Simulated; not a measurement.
# NaC: how pressure changes the gap

NaC, orthorhombic, space group Immm (No. 71), with a = 4.174 Å, b = 5.431 Å and c = 6.371 Å. The cell was relaxed at a row of set volumes; bands by the unnamed code with PBE.

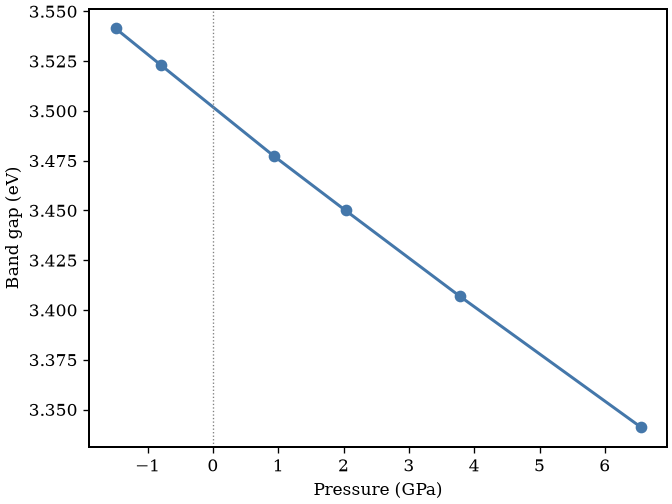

Near zero pressure the gap narrows by about 26 meV/GPa. At 6.5 GPa it has come to 3.34 eV. Negative pressure stands for a crystal that is stretched. The gap itself is probably too small, as PBE gaps mostly are.

Values given without a source come from calculations.

Wall times in the study that this comes from, which may hold more runs than are used here (unnamed code, PBE, NaC, 4 atoms, cutoff 420 eV), all on 4 threads of Intel Xeon Platinum 8259CL at 2.50GHz (Skylake/Cascade Lake), shared host:

| run | k-mesh | dense mesh | runs | wall time |
| --- | --- | --- | --- | --- |
| SCF | 6×6×6 | – | 1 | 1.1 s |
| cell relaxation | 6×6×6 | – | 1 | 6.2 s |
| cell relaxation | 8×8×8 | – | 8 | 6.3 to 18 s each |
| SCF, dense-mesh levels and bands, from a saved state | 8×8×8 | 12×12×12 | 6 | 5.7 to 7.4 s each |
| SCF and states at listed k-points, from a saved state | 8×8×8 | – | 6 | 3.6 to 5.9 s each |
